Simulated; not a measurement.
**Run report: GaSiH5, single-point calculation**

GaSiH5, computed with RKS BLYP-D4/def2-TZVPP.

The geometry comes from this level: PBE0-D4/def2-TZVP.

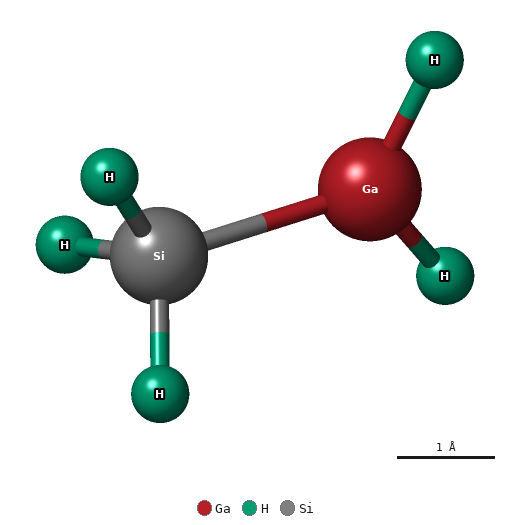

The structure as given in the input (ball-and-stick view, seen at a tilt). Sticks mark near contacts. Bond lengths as drawn: Ga–H 1.57 Å, Ga–Si 2.41 Å and H–Si 1.49 Å.

### The input
```yaml
crystal:
  periodic: [false, false, false]
  atoms:
    - {symbol: Ga, position_ang: [-0.150780, -1.362146, -0.094207]}
    - {symbol: H, position_ang: [-0.721794, -1.818407, -1.487698]}
    - {symbol: H, position_ang: [-0.488869, -2.234780, 1.169697]}
    - {symbol: Si, position_ang: [1.231224, 0.611426, 0.044091]}
    - {symbol: H, position_ang: [0.602792, 1.754058, -0.677075]}
    - {symbol: H, position_ang: [1.507887, 1.042687, 1.441443]}
    - {symbol: H, position_ang: [2.540921, 0.336926, -0.615584]}
basis:
  gaussian: {orbitals: def2-TZVPP}
hamiltonian: {xc: {name: BLYP}, dispersion: d4}
```

Launched with:
```bash
dft run in.yaml --threads 8 --pin off --events-out ev --progress --plain --max-ram 19148MiB
```

### The program's output
```
Functional definition: BLYP
  name "BLYP"
  cite "Becke, Phys. Rev. A 38, 3098 (1988) doi:10.1103/PhysRevA.38.3098"
  cite "Lee, Yang & Parr, Phys. Rev. B 37, 785 (1988) doi:10.1103/PhysRevB.37.785"
  parameter beta = 0.0042
  parameter a = 0.04918
  parameter b = 0.132
  parameter c = 0.2533
  parameter d = 0.349
  exchange = b88_x(beta = beta)
  correlation = lyp_c(a = a, b = b, c = c, d = d)
951 factors; their error is unknown
mean field evaluation 1: about -60335.5355 eV, gradient 4.0e1 eV
mean field evaluation 2: about -60334.5217 eV, gradient 6.0e1 eV
mean field evaluation 4: about -60338.1870 eV, gradient 1.0e0 eV
mean field evaluation 8: about -60338.1592 eV, gradient 1.2e-2 eV
mean field -60338.15915172 eV, -2217.3864501527 hartree, gradient 5.3e-5 eV, S^2 0.000000; 0 other end points of the search recorded, 0 dependent functions left out
reference -60338.15951516 eV, -2217.3864635088 hartree; 25, 25 occupied and 135, 135 virtual orbitals, 951 factors
Total energy: -60338.40754145 eV, -2217.3955783067 hartree
```

### Summary

| quantity | value |
| --- | --- |
| outcome | converged |
| total energy | −60338.4075 eV |
| mean-field energy | −60338.1595 eV |
| dispersion energy | −0.2480 eV |
| SCF solution under orbital rotations | stable |
| hardware | 8 threads of Arm Neoverse V2, 23 GiB of memory available, shared host |
| peak memory | 0.46 GiB |

The BLYP-D4/def2-TZVPP run behind this (7 atoms in its input) took 0.45 s (wall time) on 8 threads of Arm Neoverse V2. The machine was shared with other jobs. The program was a development build.
